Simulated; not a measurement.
# CoTeO₄ monolayer: density of states by spin

CoTeO₄ monolayer, a = 3.091 Å and b = 5.470 Å in the plane. Computed with PBEsol+U (a plane-wave cutoff of 420 eV and 8 × 6 × 1 k-points). An effective U acts on Co d (3.3 eV). Moments: Co 2.5 μB, on a single atom of the cell; whether another order lies lower isn't shown here. The curves are smoothed (Gaussian, σ = 0.27 eV).

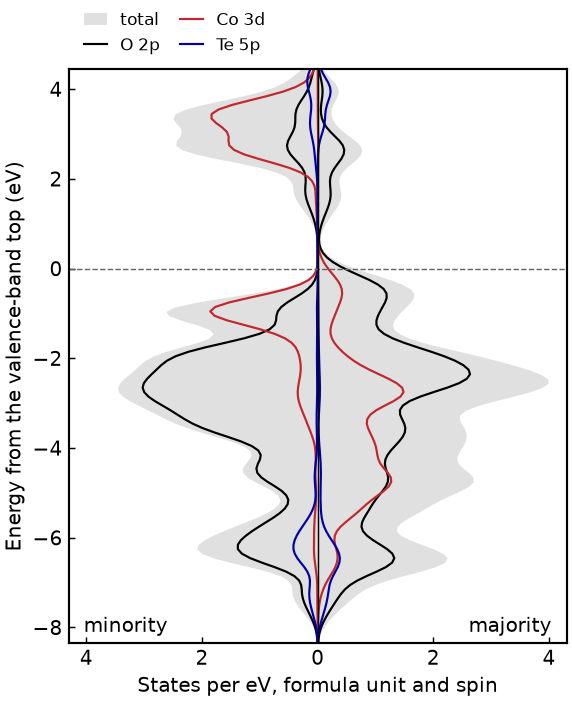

The net spin moment, the surplus of filled majority states, is 3.00 μB per formula unit. The gap is 1.0 eV wide, both spins counted. Averaged over filled and empty states, the Co 3d states of the two spins are centred at −3.7 and 0.8 eV, an exchange splitting of 4.5 eV, to which U adds.

The run has no spin–orbit coupling, which matters for Te.

Measured cost: 84 s on 4 threads of Arm Neoverse N1, shared host (SCF, states at listed k-points, fields at the nuclei and DOS, PBEsol+U, spin-polarised, CoTeO4, 6 atoms, k-mesh 8×6×1, cutoff 420 eV).
